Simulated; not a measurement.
# The crystal structure of Cs₂SnI₆

Cs₂SnI₆ in the cubic space group Fm3̄m, a = 11.609 Å. Cell and atoms were relaxed with r²SCAN with rVV10 dispersion.

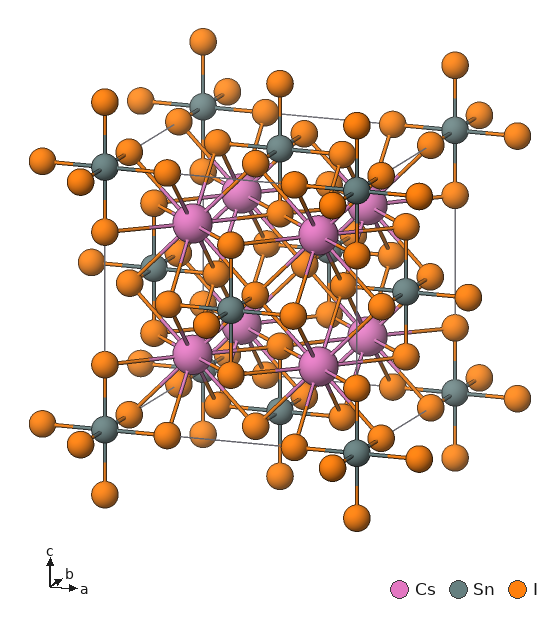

Atoms beyond the cell are drawn where they complete the neighbours of those inside.

Each Cs has twelve I neighbours, 4.10 Å away, at the corners of a regular cuboctahedron. Each Sn has six I neighbours, 2.87 Å away, at the corners of a regular octahedron. The CsI₁₂ cuboctahedra share faces and corners with one another. No two SnI₆ octahedra have an atom in common. Each I is bound to four Cs and one Sn. The bonds link all atoms into one three-dimensional net.

The conventional cell holds 4 formula units in 1564.5 Å³, which makes a density of 4.87 g/cm³.

Cost of the run (cell relaxation, r2SCAN+rVV10, Cs2SnI6, 9 atoms, k-mesh 6×6×6, cutoff 500 eV): 59 s of wall time on 8 threads of Arm Neoverse V1, shared host.
